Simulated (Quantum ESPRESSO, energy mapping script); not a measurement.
**MnPt: exchange against volume, a fit and a prediction**

How does exchange in MnPt follow volume? One row of the series is withheld as a test of the fit.

Program: Quantum ESPRESSO 7.5. Level of theory: PBE; plane waves, collinear spin, no spin–orbit coupling. Results are calculated unless marked as measured.

**1. Set-up**

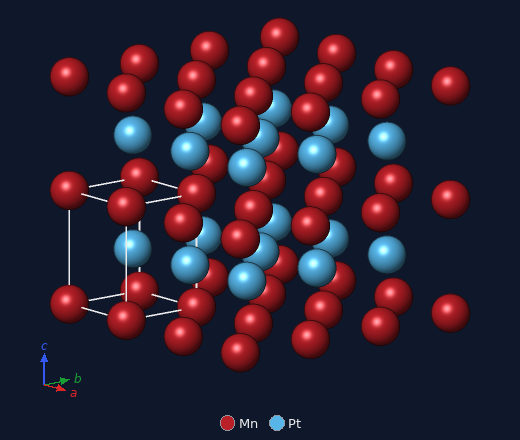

The cell as given, from a free direction (manganese red, platinum blue). 3×3×2 cells are drawn. Some periodic images of atoms are drawn too.

The potential files are GBRV's for PBE; pw.x takes the functional from them.

**2. One run of the series**

Contents of pw.in:

```
&control
  calculation = 'scf'
  prefix = 'pw'
  outdir = './tmp/'
  pseudo_dir = './pseudo/'
  verbosity = 'low'
/
&system
  ibrav = 0
  nat = 4
  ntyp = 3
  ecutwfc = 45
  ecutrho = 360
  nbnd = 49
  occupations = 'smearing'
  smearing = 'fd'
  degauss = 0.00734986
  nspin = 2
  starting_magnetization(1) = 0.2333
  starting_magnetization(2) = -0.2333
/
&electrons
  conv_thr = 1.0e-08
  electron_maxstep = 120
  mixing_beta = 0.3
  mixing_mode = 'plain'
/
ATOMIC_SPECIES
  Mn1 54.9380 Mn.upf
  Mn2 54.9380 Mn.upf
  Pt 195.0840 Pt.upf
CELL_PARAMETERS angstrom
  0.00000000 0.00000000 -3.54673072
  2.74241747 2.74241747 0.00000000
  2.74241747 -2.74241747 0.00000000
ATOMIC_POSITIONS crystal
  Mn1 0.00000000 0.00000000 0.00000000
  Mn2 0.00000000 0.50000000 0.50000000
  Pt 0.50000000 0.50000000 0.00000000
  Pt 0.50000000 0.00000000 0.50000000
K_POINTS automatic
  9 8 8 0 0 0
```

On the command line:

```sh
$ OMP_NUM_THREADS=1 mpirun -n 8 pw.x -nk 8 -in pw.in > pw.out
```

Log:

```text
Program PWSCF v.7.5 starts
[...]
unit-cell volume          =     360.0161 (a.u.)^3
     number of atoms/cell      =            4
[...]
number of electrons       =        62.00
     number of Kohn-Sham states=           49
     kinetic-energy cutoff     =      45.0000  Ry
     charge density cutoff     =     360.0000  Ry
     scf convergence threshold =      1.0E-08
[...]
hartree contribution      =     152.06974322 Ry
     xc contribution           =    -167.46026231 Ry
     ewald contribution        =    -619.65598423 Ry
     total magnetization       =    -0.00 Bohr mag/cell
     absolute magnetization    =     7.40 Bohr mag/cell
     convergence has been achieved in  13 iterations
=------------------------------------------------------------------------------=
   JOB DONE.
=------------------------------------------------------------------------------=
[key lines of the parts left out:]
!    total energy              =    -843.93302625 Ry
the Fermi energy is    21.7205 ev
```

Elapsed: 26 s, on 8 MPI ranks of Arm Neoverse V2, shared host; peak memory 0.93 GiB.

At each step 5 orders with opposed moments are measured from the parallel order and fitted to E = −Σ J e·e over ordered pairs of unit vectors. The series follows the Mn–Mn pairs, 2.74 Å apart in the run shown. The cell is scaled with its atoms, without relaxing.

**3. The series**

| volume / first volume | J (meV) | largest moment (μB) |
| --- | --- | --- |
| 0.91 | -44.4 | 3.48 |
| 0.94 | -41.9 | 3.56 |
| 0.97 | -39.2 | 3.66 |
| 1 | -36.3 | 3.75 |
| 1.03 | ? | ? |
| 1.06 | -30.7 | 3.90 |

Wanted: J at volume / first volume = 1.03.

**4. The fit**

Try a power law |J| ∝ V^b, a straight line of ln|J| against ln V: ln|J| = a + b ln V.

| x | y | x − x̄ | y − ȳ | fit |
| --- | --- | --- | --- | --- |
| -0.09431 | 3.793 | -0.0686 | 0.151 | 3.810 |
| -0.06188 | 3.735 | -0.0362 | 0.0926 | 3.731 |
| -0.03046 | 3.669 | -0.00478 | 0.0260 | 3.654 |
| 0 | 3.592 | 0.0257 | -0.0508 | 3.580 |
| 0.05827 | 3.424 | 0.0839 | -0.218 | 3.438 |

With x̄ = -0.02568 and ȳ = 3.643, least squares gives b = Σ(x − x̄)(y − ȳ)/Σ(x − x̄)² = -2.433 and a = ȳ − b x̄ = 3.580. At x = 0.02956 the line gives y = 3.508, so J = -33.4 meV.

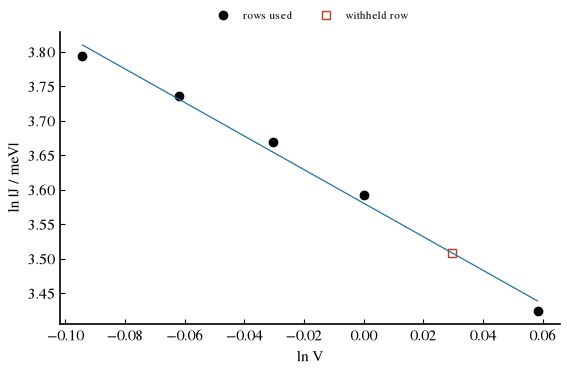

The straight-line fit, with the withheld step beside it.

**5. Results**

```yaml
j_predicted_by_the_fit: -33.4 meV
j_of_the_withheld_step: -33.4 meV
```

In words: The fit predicts -33.4 meV and the withheld step gave -33.4 meV, a miss of 0.01 meV. The line holds the rows used within 2 % of the largest J. The exponent is -2.4; Bloch's rule for superexchange gives about −3.3. The orders cannot split some shells, so J is a sum: the value at 2.74 Å holds J(2.74) + 2 J(6.13), the value at 3.55 Å holds J(3.55) + 4 J(6.53) and the value at 4.48 Å holds J(4.48) + 2 J(7.08). At 6 of 6 steps the fit of the energies is itself in doubt, for one or more of these reasons: a large misfit. The series was picked because its coupling changes steadily.

[Logs and program files are shortened in this print: banners, set-up blocks, solver, clock and traceback lines can be left out without a mark of their own.]

[Logs are printed without paths, hosts, clocks, repeated set-up lines and the standing remarks that a program may print on its own settings, such as how far it seeks lower states.]

[Hosts, paths, dates, database ids (printed as entryN), source tags and the programs' standing remarks are cut or masked in the printed files.]

[Where a cell is said to come from a database of computed structures, the database is the Materials Project.]
